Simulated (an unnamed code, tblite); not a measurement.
# The cluster PtF₂: which spin state is lowest

Aim: set other spin states of the cluster PtF₂ against its singlet, on many levels of theory.

Program: unnamed code, Gaussian basis. Level of theory: as each input shows. These are calculated values, not measurements.

Plan: triplet, relaxed (GFN1-xTB, GFN2-xTB, PBE0-D4/def2-TZVP, PBE-D4/def2-TZVP, r2SCAN-D4/def2-TZVP, revPBE-D4/def2-TZVP, HF/def2-TZVP, r2SCANh-D4/def2-TZVP, ωB97X-V/def2-TZVP, LDA/def2-TZVP, CCSD(T)/def2-TZVPP, MP2/def2-TZVP, RPA/def2-TZVP); quintet, relaxed (GFN1-xTB, GFN2-xTB, PBE0-D4/def2-TZVP, PBE-D4/def2-TZVP, r2SCAN-D4/def2-TZVP, revPBE-D4/def2-TZVP, HF/def2-TZVP, r2SCANh-D4/def2-TZVP, ωB97X-V/def2-TZVP, LDA/def2-TZVP, CCSD(T)/def2-TZVPP, MP2/def2-TZVP, RPA/def2-TZVP); broken-symmetry singlet, at the geometry of the singlet (PBE0-D4/def2-TZVP, PBE-D4/def2-TZVP, r2SCAN-D4/def2-TZVP); the singlet's energies come from earlier runs.

### Step 1. The geometry

The singlet was relaxed beforehand with PBE-D4/def2-TZVP. At that level it is the lowest of the isomers that a small search found.

3 atoms, charge 0, spin multiplicity 1.

Atoms are counted from 1 here; the program's logs count them from 0.

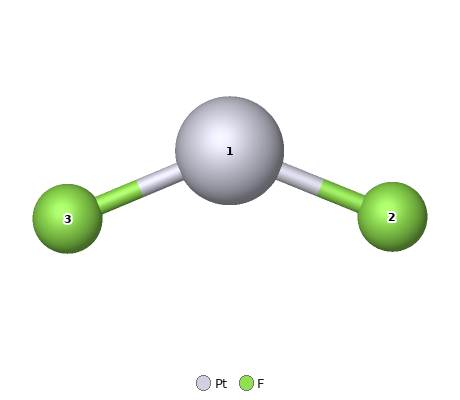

The structure; platinum light grey, fluorine green; atoms are numbered from 1 in the order of the file.

Pt takes a core potential in the def2 sets. No spin-orbit coupling is included.

### Step 2. Relaxing the triplet

Input file in.yaml:

```yaml
crystal:
  periodic: [false, false, false]
  atoms:
    - {symbol: Pt, position_ang: [0.419505, 0.022811, 0.212609]}
    - {symbol: F, position_ang: [0.374173, -1.255640, -1.124966]}
    - {symbol: F, position_ang: [-0.793678, 1.232828, 0.912357]}
basis:
  gaussian: {orbitals: def2-TZVP}
magnetization: {spin_polarized: true, initial_magnetization: 2}
hamiltonian: {xc: pbe, dispersion: d4}
scf: {omitted_lower_state_checks: [starts]}
output: {orbitals: {seedname: orbitals}}
relax: {f_tol: 0.02, max_steps: 100}
```

Launch:

```
$ dft run in.yaml --threads 4 --pin off --events-out ev --progress --plain --max-ram 3916MiB
```

Standard output (excerpt; [...] marks lines left out):

```text
Functional definition: PBE
  name "PBE"
  cite "Perdew, Burke & Ernzerhof, Phys. Rev. Lett. 77, 3865 (1996) doi:10.1103/PhysRevLett.77.3865"
  parent pbe
[...]
708 factors; their error is unknown
[...]
mean field -8678.59739455 eV, -318.9325716851 hartree, gradient 4.0e-6 eV, S^2 2.002708; 0 other end points of the search recorded, 0 dependent functions left out
[...]
reference -8678.59742939 eV, -318.9325729654 hartree; 19, 17 occupied and 83, 85 virtual orbitals, 708 factors
relax step   1: F+E_penalty+E_count = -8678.63463937 eV  Δ(F+E_penalty+E_count) = +0.000e0 eV  max|allowed force component| = 1.035e0 eV/Å  Δτ_max = 0.0000 Å  (41 SCF iters, accepted)
[...]
708 factors; their error is unknown
mean field -8679.37993016 eV, -318.9613293382 hartree, gradient 1.5e-5 eV, S^2 2.002595; 0 other end points of the search recorded, 0 dependent functions left out
[...]
reference -8679.37996698 eV, -318.9613306916 hartree; 19, 17 occupied and 83, 85 virtual orbitals, 708 factors
Total energy: -8679.41648379 eV, -318.9626726597 hartree
Atom 0 at     0.001267     0.000068     0.000642 Å, force    -0.005910    -0.000321    -0.002995 eV/Å
Atom 1 at     0.629258    -1.342213    -1.099170 Å, force     0.000427     0.005548     0.005908 eV/Å
Atom 2 at    -0.630525     1.342144     1.098528 Å, force     0.005483    -0.005226    -0.002913 eV/Å
Dipole moment:     0.000525     0.000029     0.000266 e Å
Checks for a lower state left out: starts
```

Run time: 3.7 s. Hardware: 4 threads of Intel Xeon Platinum 8559C, shared host.

Along the way:

| step | energy from step 1 (eV) | largest force component (eV/Å) |
| --- | --- | --- |
| 1 | 0.0000 | 1.0353 |
| 2 | -0.4864 | 1.3000 |
| 3 | -0.7524 | 0.3939 |
| 4 | -0.7818 | 0.0059 |

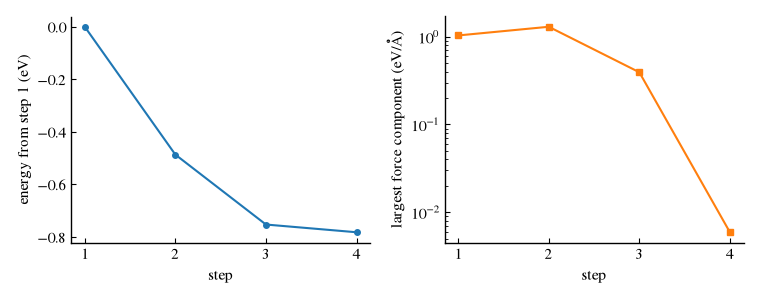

Energy and largest force along the relaxation.

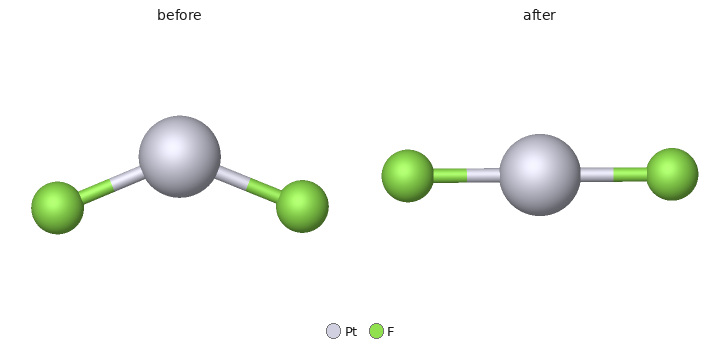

Before and after, at one scale.

Distances of close pairs at the start and the end, largest changes first:

| bond | before (Å) | after (Å) | change (Å) |
| --- | --- | --- | --- |
| Pt1–F3 | 1.851 | 1.845 | -0.005 |
| Pt1–F2 | 1.851 | 1.845 | -0.005 |

### Step 3. Triplet, GFN1-xTB

Tight binding, by tblite at 300 K electronic temperature and without a spin-polarisation term:

```python
tblite.interface.Calculator('GFN1-xTB', numbers, positions, charge=0, uhf=2).singlepoint()
```

Energy -395.9355 eV.

### Step 4. Triplet, GFN2-xTB

Tight binding, by tblite at 300 K electronic temperature and without a spin-polarisation term:

```python
tblite.interface.Calculator('GFN2-xTB', numbers, positions, charge=0, uhf=2).singlepoint()
```

Energy -380.3144 eV.

### Step 5. Triplet, PBE0-D4/def2-TZVP

start.molden holds the orbitals of an earlier run on this state, given as this run's starting guess.

Input file in.yaml:

```yaml
crystal:
  periodic: [false, false, false]
  atoms:
    - {symbol: Pt, position_ang: [0.001267, 0.000068, 0.000642]}
    - {symbol: F, position_ang: [0.629258, -1.342213, -1.099170]}
    - {symbol: F, position_ang: [-0.630525, 1.342144, 1.098528]}
basis:
  gaussian: {orbitals: def2-TZVP, initial_orbitals: start.molden}
magnetization: {spin_polarized: true, initial_magnetization: 2}
hamiltonian: {xc: pbe0, dispersion: d4}
output: {orbitals: {seedname: orbitals}}
```

The command is unchanged.

Standard output (excerpt; [...] marks lines left out):

```text
Functional definition: PBE0
  name "PBE0"
  cite "Adamo & Barone, J. Chem. Phys. 110, 6158 (1999) doi:10.1063/1.478522"
  cite "Perdew, Burke & Ernzerhof, Phys. Rev. Lett. 77, 3865 (1996) doi:10.1103/PhysRevLett.77.3865"
  parent pbe
[...]
726 factors; their error is unknown
[...]
mean field -8677.39431847 eV, -318.8883594545 hartree, gradient 1.2e-5 eV, S^2 2.005793; 4 other end points of the search recorded, 0 dependent functions left out
reference -8677.39434522 eV, -318.8883604377 hartree; 19, 17 occupied and 83, 85 virtual orbitals, 726 factors
Total energy: -8677.42473224 eV, -318.8894771400 hartree
```

Wall time 3.2 s (4 threads of Intel Xeon Platinum 8559C, shared host).

HOMO -8.78 eV, LUMO -5.43 eV (over both spins); ⟨S²⟩ 2.006 (pure: 2.00).

### Step 6. Triplet, PBE-D4/def2-TZVP

Edit in.yaml of step 5 so:

```diff
@@ -9,3 +9,4 @@
 magnetization: {spin_polarized: true, initial_magnetization: 2}
-hamiltonian: {xc: pbe0, dispersion: d4}
+hamiltonian: {xc: pbe, dispersion: d4}
+scf: {omitted_lower_state_checks: [starts]}
 output: {orbitals: {seedname: orbitals}}
```

Same command.

Standard output (excerpt; [...] marks lines left out):

```text
Functional definition: PBE
  name "PBE"
  cite "Perdew, Burke & Ernzerhof, Phys. Rev. Lett. 77, 3865 (1996) doi:10.1103/PhysRevLett.77.3865"
  parent pbe
[...]
708 factors; their error is unknown
[...]
mean field -8679.37993015 eV, -318.9613293380 hartree, gradient 2.4e-5 eV, S^2 2.002595; 0 other end points of the search recorded, 0 dependent functions left out
reference -8679.37996698 eV, -318.9613306914 hartree; 19, 17 occupied and 83, 85 virtual orbitals, 708 factors
Total energy: -8679.41648379 eV, -318.9626726594 hartree
Checks for a lower state left out: starts
```

Wall time 0.75 s (4 threads of Intel Xeon Platinum 8559C, shared host).

From the report: HOMO -7.32 eV, LUMO -6.64 eV (over both spins); ⟨S²⟩ 2.003 (pure: 2.00).

### Step 7. Triplet, r2SCAN-D4/def2-TZVP

Edit in.yaml of step 6 so:

```diff
@@ -9,3 +9,3 @@
 magnetization: {spin_polarized: true, initial_magnetization: 2}
-hamiltonian: {xc: pbe, dispersion: d4}
+hamiltonian: {xc: r2scan, dispersion: d4}
 scf: {omitted_lower_state_checks: [starts]}
```

Launched as before.

Standard output (excerpt; [...] marks lines left out):

```text
Functional definition: r2SCAN
  name "r2SCAN"
  cite "Furness, Kaplan, Ning, Perdew & Sun, J. Phys. Chem. Lett. 11, 8208 (2020) doi:10.1021/acs.jpclett.0c02405"
  cite "Furness, Kaplan, Ning, Perdew & Sun, J. Phys. Chem. Lett. 11, 9248 (2020) doi:10.1021/acs.jpclett.0c03077"
  parent r2scan
[...]
708 factors; their error is unknown
[...]
mean field -8682.38619702 eV, -319.0718076077 hartree, gradient 7.1e-6 eV, S^2 2.005316; 0 other end points of the search recorded, 0 dependent functions left out
reference -8682.38621130 eV, -319.0718081327 hartree; 19, 17 occupied and 83, 85 virtual orbitals, 708 factors
Total energy: -8682.39400248 eV, -319.0720944531 hartree
Checks for a lower state left out: starts
```

Wall time 1.4 s (4 threads of Intel Xeon Platinum 8559C, shared host).

From the report: HOMO -7.81 eV, LUMO -6.43 eV (over both spins); ⟨S²⟩ 2.005 (pure: 2.00).

### Step 8. Triplet, revPBE-D4/def2-TZVP

Edit in.yaml of step 7 so:

```diff
@@ -9,3 +9,3 @@
 magnetization: {spin_polarized: true, initial_magnetization: 2}
-hamiltonian: {xc: r2scan, dispersion: d4}
+hamiltonian: {xc: {name: revPBE}, dispersion: d4}
 scf: {omitted_lower_state_checks: [starts]}
```

Launched as before.

Standard output (excerpt; [...] marks lines left out):

```text
Functional definition: revPBE
  name "revPBE"
  cite "Zhang & Yang, Phys. Rev. Lett. 80, 890 (1998) doi:10.1103/PhysRevLett.80.890"
  cite "Perdew, Burke & Ernzerhof, Phys. Rev. Lett. 77, 3865 (1996) doi:10.1103/PhysRevLett.77.3865"
[...]
708 factors; their error is unknown
[...]
mean field -8683.70809235 eV, -319.1203863653 hartree, gradient 2.4e-5 eV, S^2 2.002685; 0 other end points of the search recorded, 0 dependent functions left out
reference -8683.70813812 eV, -319.1203880471 hartree; 19, 17 occupied and 83, 85 virtual orbitals, 708 factors
Total energy: -8683.81326656 eV, -319.1242514460 hartree
Checks for a lower state left out: starts
```

Run time: 0.75 s. Hardware: 4 threads of Intel Xeon Platinum 8559C, shared host.

Report: HOMO -7.23 eV, LUMO -6.53 eV (over both spins); ⟨S²⟩ 2.003 (pure: 2.00).

### Step 9. Triplet, HF/def2-TZVP

Edit in.yaml of step 8 so:

```diff
@@ -9,3 +9,3 @@
 magnetization: {spin_polarized: true, initial_magnetization: 2}
-hamiltonian: {xc: {name: revPBE}, dispersion: d4}
+hamiltonian: {xc: hf}
 scf: {omitted_lower_state_checks: [starts]}
```

The command is unchanged.

Standard output (excerpt; [...] marks lines left out):

```text
Functional definition: HF
  name "HF"
  cite "Fock, Z. Phys. 61, 126 (1930) doi:10.1007/BF01340294"
  parent pbe
[...]
908 factors; their error is unknown
[...]
mean field -8636.08288651 eV, -317.3701923321 hartree, gradient 3.0e-6 eV, S^2 2.013093; 0 other end points of the search recorded, 0 dependent functions left out
reference -8636.08288651 eV, -317.3701923321 hartree; 19, 17 occupied and 83, 85 virtual orbitals, 908 factors
Total energy: -8636.08288651 eV, -317.3701923321 hartree
Checks for a lower state left out: starts
```

Wall time 0.9 s (4 threads of Intel Xeon Platinum 8559C, shared host).

From the report: HOMO -12.30 eV, LUMO 0.44 eV (over both spins); ⟨S²⟩ 2.013 (pure: 2.00).

### Step 10. Triplet, r2SCANh-D4/def2-TZVP

Edit in.yaml of step 9 so:

```diff
@@ -9,3 +9,3 @@
 magnetization: {spin_polarized: true, initial_magnetization: 2}
-hamiltonian: {xc: hf}
+hamiltonian: {xc: {name: r2SCANh}, dispersion: d4}
 scf: {omitted_lower_state_checks: [starts]}
```

The command is unchanged.

Standard output (excerpt; [...] marks lines left out):

```text
Functional definition: r2SCANh
  name "r2SCANh"
  cite "Bursch, Neugebauer, Ehlert & Grimme, J. Chem. Phys. 156, 134105 (2022) doi:10.1063/5.0086040"
  cite "Furness, Kaplan, Ning, Perdew & Sun, J. Phys. Chem. Lett. 11, 8208 (2020) doi:10.1021/acs.jpclett.0c02405"
  cite "Furness, Kaplan, Ning, Perdew & Sun, J. Phys. Chem. Lett. 11, 9248 (2020) doi:10.1021/acs.jpclett.0c03077"
  parent r2scan
[...]
708 factors; their error is unknown
[...]
mean field -8681.20155961 eV, -319.0282729860 hartree, gradient 3.3e-6 eV, S^2 2.006489; 0 other end points of the search recorded, 0 dependent functions left out
reference -8681.20157251 eV, -319.0282734601 hartree; 19, 17 occupied and 83, 85 virtual orbitals, 708 factors
Total energy: -8681.21005554 eV, -319.0285852054 hartree
Checks for a lower state left out: starts
```

Run time: 3.1 s. Hardware: 4 threads of Intel Xeon Platinum 8559C, shared host.

HOMO -8.35 eV, LUMO -5.97 eV (over both spins); ⟨S²⟩ 2.006 (pure: 2.00).

### Step 11. Triplet, ωB97X-V/def2-TZVP

Edit in.yaml of step 10 so:

```diff
@@ -9,3 +9,3 @@
 magnetization: {spin_polarized: true, initial_magnetization: 2}
-hamiltonian: {xc: {name: r2SCANh}, dispersion: d4}
+hamiltonian: {xc: {name: wB97X-V}}
 scf: {omitted_lower_state_checks: [starts]}
```

The command is unchanged.

Standard output (excerpt; [...] marks lines left out):

```text
Functional definition: wB97X-V
  name "wB97X-V"
  cite "Mardirossian & Head-Gordon, Phys. Chem. Chem. Phys. 16, 9904 (2014) doi:10.1039/C3CP54374A"
  cite "Becke, J. Chem. Phys. 107, 8554 (1997) doi:10.1063/1.475007"
  cite "Vydrov & Van Voorhis, J. Chem. Phys. 133, 244103 (2010) doi:10.1063/1.3521275"
[...]
      + integral(e_c_pw_opposite_spin*poly(b97_u_opposite, cos0, cos1)) + vv10(b, c)
[...]
708 factors; their error is unknown
133 factors; integrals over basis functions are off by at most 7.9e-5 eV
[...]
mean field -8679.82143094 eV, -318.9775541928 hartree, gradient 1.1e-5 eV, S^2 2.006155; 0 other end points of the search recorded, 0 dependent functions left out
reference -8679.82142933 eV, -318.9775541335 hartree; 19, 17 occupied and 83, 85 virtual orbitals, 708 factors
Total energy: -8679.82142933 eV, -318.9775541335 hartree
Checks for a lower state left out: starts
```

Wall time 7 s (4 threads of Intel Xeon Platinum 8559C, shared host).

Report: HOMO -11.20 eV, LUMO -2.99 eV (over both spins); ⟨S²⟩ 2.006 (pure: 2.00).

### Step 12. Triplet, LDA/def2-TZVP

Edit in.yaml of step 11 so:

```diff
@@ -9,3 +9,3 @@
 magnetization: {spin_polarized: true, initial_magnetization: 2}
-hamiltonian: {xc: {name: wB97X-V}}
+hamiltonian: {xc: lda}
 scf: {omitted_lower_state_checks: [starts]}
```

The command is unchanged.

Standard output (excerpt; [...] marks lines left out):

```text
Functional definition: SPW92
  name "SPW92"
  cite "Dirac, Proc. Camb. Phil. Soc. 26, 376 (1930) doi:10.1017/S0305004100016108"
  cite "Slater, Phys. Rev. 81, 385 (1951) doi:10.1103/PhysRev.81.385"
  cite "Perdew & Wang, Phys. Rev. B 45, 13244 (1992) doi:10.1103/PhysRevB.45.13244"
[...]
708 factors; their error is unknown
[...]
mean field -8644.05468701 eV, -317.6631505971 hartree, gradient 2.1e-5 eV, S^2 2.002892; 0 other end points of the search recorded, 0 dependent functions left out
reference -8644.05472172 eV, -317.6631518723 hartree; 19, 17 occupied and 83, 85 virtual orbitals, 708 factors
Total energy: -8644.05472172 eV, -317.6631518723 hartree
Checks for a lower state left out: starts
```

It took 0.45 s on 4 threads of Intel Xeon Platinum 8559C, shared host.

Report: HOMO -7.52 eV, LUMO -7.08 eV (over both spins); ⟨S²⟩ 2.003 (pure: 2.00).

### Step 13. Triplet, CCSD(T)/def2-TZVPP

Input file in.yaml:

```yaml
crystal:
  periodic: [false, false, false]
  atoms:
    - {symbol: Pt, position_ang: [0.001267, 0.000068, 0.000642]}
    - {symbol: F, position_ang: [0.629258, -1.342213, -1.099170]}
    - {symbol: F, position_ang: [-0.630525, 1.342144, 1.098528]}
basis:
  gaussian: {orbitals: def2-TZVPP, initial_orbitals: start.molden}
magnetization: {spin_polarized: true, initial_magnetization: 2}
correlation: {method: ccsd_t}
scf: {omitted_lower_state_checks: [starts, cluster_reference]}
output: {orbitals: {seedname: orbitals}}
```

Same command.

Standard output (excerpt; [...] marks lines left out):

```text
Functional definition: HF
  name "HF"
  cite "Fock, Z. Phys. 61, 126 (1930) doi:10.1007/BF01340294"
  parent pbe
[...]
809 factors; integrals over basis functions are off by at most 1.1e-3 eV
[...]
mean field -8636.27821448 eV, -317.3773705024 hartree, gradient 2.1e-6 eV, S^2 2.013059; 0 other end points of the search recorded, 0 dependent functions left out
[...]
reference -8636.27821448 eV, -317.3773705024 hartree; 17, 15 occupied and 99, 101 virtual orbitals, 809 factors
second order -28.78621719 eV of doubles, -0.00000000 eV of singles
cycle   1  -27.13609678 eV  change     1.7e0 eV  update   1.7e-1
[...]
cycle  13  -28.16629839 eV  change    2.2e-6 eV  update   7.0e-6
perturbative correction -1.06927192 eV, -0.0392950184 hartree
Total energy: -8665.51378479 eV, -318.4517578948 hartree
Checks for a lower state left out: starts, cluster_reference
```

Run time: 11 s. Hardware: 4 threads of Intel Xeon Platinum 8559C, shared host; peak memory 1.1 GiB.

From the report: Hartree-Fock HOMO -12.30 eV, LUMO 0.55 eV (over both spins); ⟨S²⟩ 2.013 (pure: 2.00); T1 0.029.

(Continued in part 2 of 3.)
